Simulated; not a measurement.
# Counting the atoms in a cell of CoO

CoO, cubic, space group F4̄3m (No. 216); a = 4.503 Å. This is the relaxed structure, by PBE.

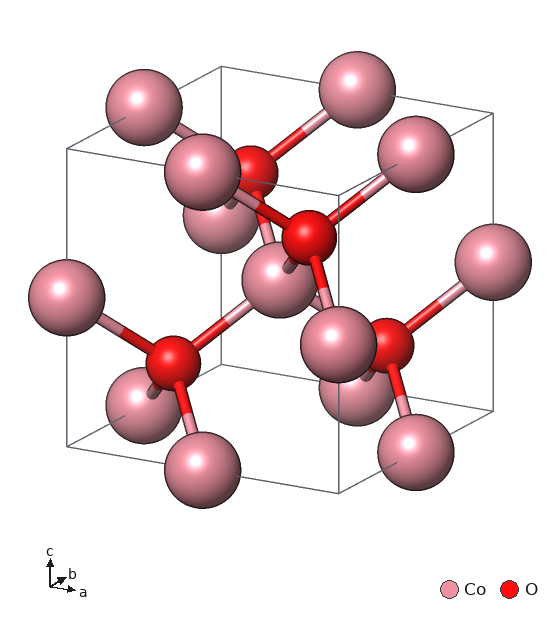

The picture shows more atoms than one cell owns: a corner is shared by eight cells, an edge by four and a face by two. That gives:

| element | place | drawn | share of each | atoms |
| --- | --- | --- | --- | --- |
| Co | on an edge | 12 | 1/4 | 3 |
| Co | inside | 1 | 1 | 1 |
| O | inside | 4 | 1 | 4 |

So the cell holds 4 Co and 4 O, which is four formula units of CoO.

Its volume is 91.28 Å³ and the atoms in it weigh 299.73 u, so the density is 299.73 × 1.6605 / 91.28 = 5.45 g/cm³.

The run says nothing on whether this crystal structure is the stable one.

Measured cost: 41 s on 1 thread of Intel Xeon Platinum 8488C (Sapphire Rapids), shared host (cell relaxation, PBE, spin-polarised, CoO, 2 atoms, k-mesh 10×10×10, cutoff 420 eV).
